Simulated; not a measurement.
# Which transitions make the dielectric constant of KMgF₃?

KMgF₃ (space group Pm3̄m, No. 221), a = 3.986 Å. The program computed the response with PBE, from independent transitions between the bands, on a mesh of 6 × 6 × 6 k-points, with Gaussian lines of 0.25 eV full width.

All transitions between bands add to the electrons' share of the dielectric constant, ε∞, each weighted by the inverse of its energy.

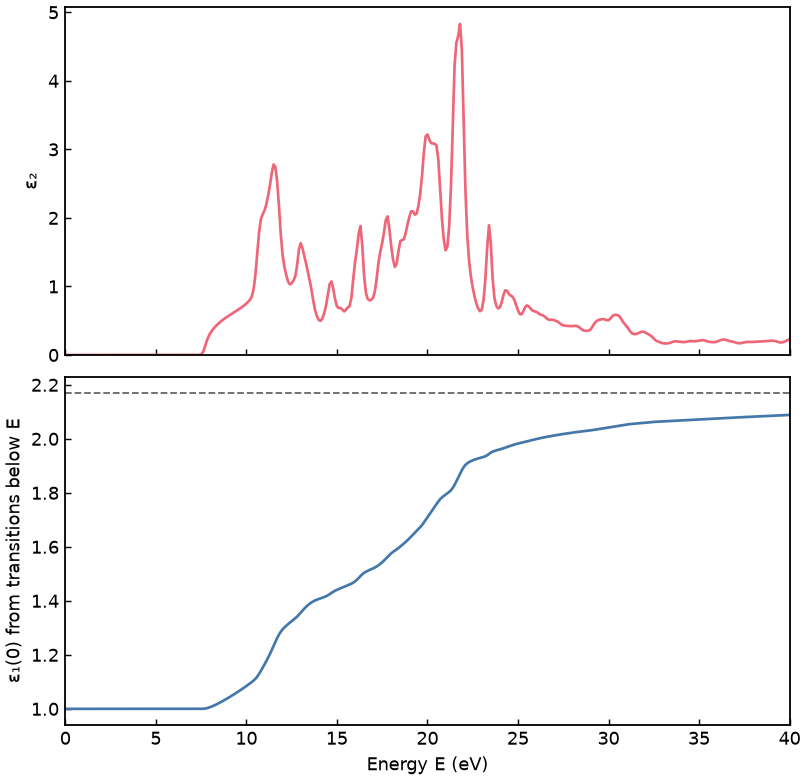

The lower curve adds up the transitions by ε₁(0) = 1 + (2/π) ∫ ε₂(E)/E dE, from zero to the energy on the axis. The dashed line marks where the run's own curve of ε₁ starts, 2.17. Half of what exceeds 1 is reached at 18.2 eV; transitions above 20 eV add 0.46. The integral ends at 2.09, so a small part comes from transitions beyond the plot. Weighted with E instead of 1/E, the same integral counts electrons: up to 40 eV it comes to 17.2 electrons for each KMgF₃.

Local fields, left out here, as a rule lower ε∞. The attraction between electron and hole is left out; with a gap this wide it binds excitons that shape the first part of a measured spectrum. PBE as a rule gives too small a gap, and with it too large a dielectric constant.

Measured cost: 24 s on 2 threads of Intel Xeon Platinum 8259CL at 2.50GHz (Skylake/Cascade Lake), shared host (SCF and optical response, PBE, KMgF3, 5 atoms, k-mesh 6×6×6, cutoff 420 eV, dense mesh 6×6×6).
